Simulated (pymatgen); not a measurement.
# MgTi₂S₄ seen with X-rays and with neutrons

MgTi₂S₄ in the triclinic space group P1; a = 3.505 Å, b = 3.506 Å, c = 13.403 Å, α = 83.5°, β = 89.9° and γ = 60.0° (computed by DFT). The two patterns below are simulations from the same structure, for Cu Kα₁ radiation (1.5406 Å) and neutrons of 1.5402 Å (without magnetic scattering). The axis d doesn’t depend on the wavelength, so lines of the same planes stand at the same place.

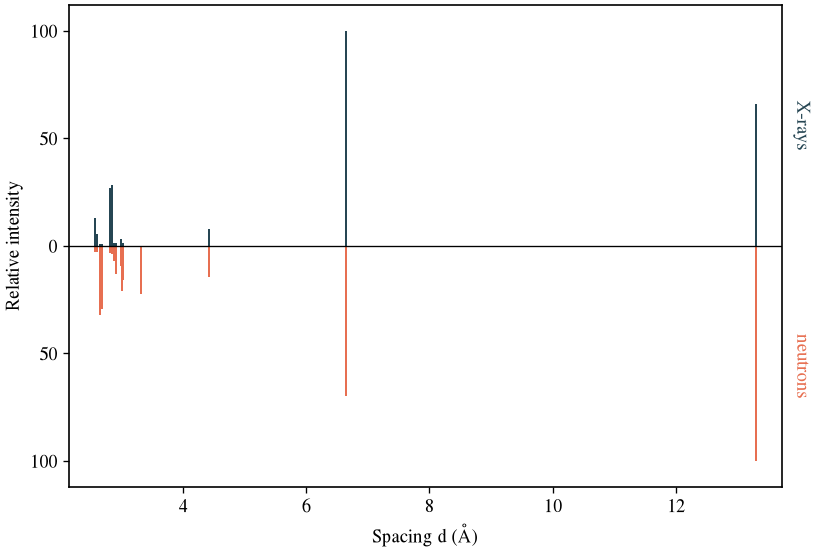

In the range that both cover, (002) (d = 6.644 Å) is the strongest line with X-rays and (001) (d = 13.288 Å) with neutrons. (001) goes from 66 % with X-rays to 100 % with neutrons. (002) goes from 100 % with X-rays to 70 % with neutrons. X-rays scatter from electrons, so Ti with 22 of them outweighs Mg with 12, and the atoms' scattering falls off towards small d. Neutrons scatter from nuclei, without such a fall-off, and with scattering lengths that have nothing to do with the number of electrons: −3.4 fm for Ti, 2.8 fm for S and 5.4 fm for Mg. The negative sign of Ti means a phase opposite to that of the other nuclei. Both patterns are scaled to their strongest line in the range shown; lines under about 1 % are missing. The structure is taken as given: this run doesn't tell whether it is the form that the compound takes at room conditions.

Wall times of the underlying runs (pymatgen, MgTi2S4), all on 1 thread of Arm Neoverse N1, shared host:

| run | wall time |
| --- | --- |
| X-ray powder pattern | 2.5 s |
| neutron powder pattern | 2.7 s |
